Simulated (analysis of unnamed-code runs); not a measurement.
# A hopping polaron: electron on Fe in FeClO

In FeClO (Pmmn) one electron was added, which traps itself on an Fe atom with the lattice distorted round it. The picture follows the energy (PBEsol+U, 48 atoms) while all atoms move in a straight line from the structure with the electron on one atom to that with it on another, 3.3 Å away, keeping the lowest state found at each point.

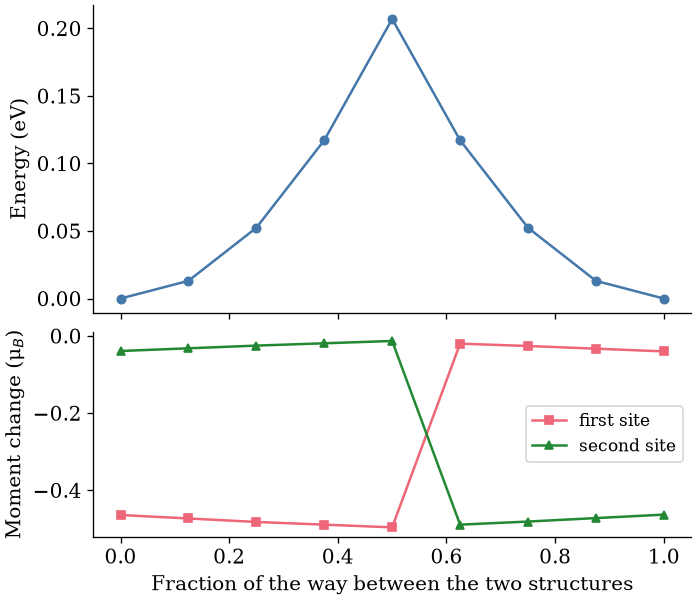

The energy rises to about 0.21 eV, where the state with the electron on the first atom crosses that with it on the second, 0.50 of the way along, and both ends are alike. At the start the electron sits on the first Fe atom, whose moment differs from that in the host by −0.46 μB; at the end it sits on the second. The host's moments were all set parallel; with another order the hop can cost something else. The straight line between the structures isn't the lowest path, and only a few of its points were run, so this is a rough figure for the barrier. Both the trapping and the barrier depend on the U that was chosen. The host's structure is taken as given; whether FeClO has it at room conditions isn't tested.

Unless a measurement is named, the values are calculated.

Measured cost of this study's runs, whether or not they are used above (PBEsol+U, spin-polarised, FeClO, cutoff 420 eV), all on 1 × NVIDIA GB200 (shared by up to 2 runs) with 32 threads of Arm Neoverse V2, shared host:

| run | atoms | charge | k-mesh | runs | wall time |
| --- | --- | --- | --- | --- | --- |
| cell relaxation | 6 | 0 | 8×7×4 | 1 | 11 s |
| relaxation of atoms | 48 | 0 | 1×1×1 | 1 | 4.3 s |
| relaxation of atoms | 48 | -1 | 1×1×1 | 2 | 6.6 to 7.5 s each |
| SCF, from a saved state | 48 | -1 | 1×1×1 | 10 | 2.1 to 3.4 s each |
| SCF | 48 | -1 | 1×1×1 | 1 | 4.1 s |

Each time is that of one step. Some steps read the files of earlier runs, which need not all be listed here.
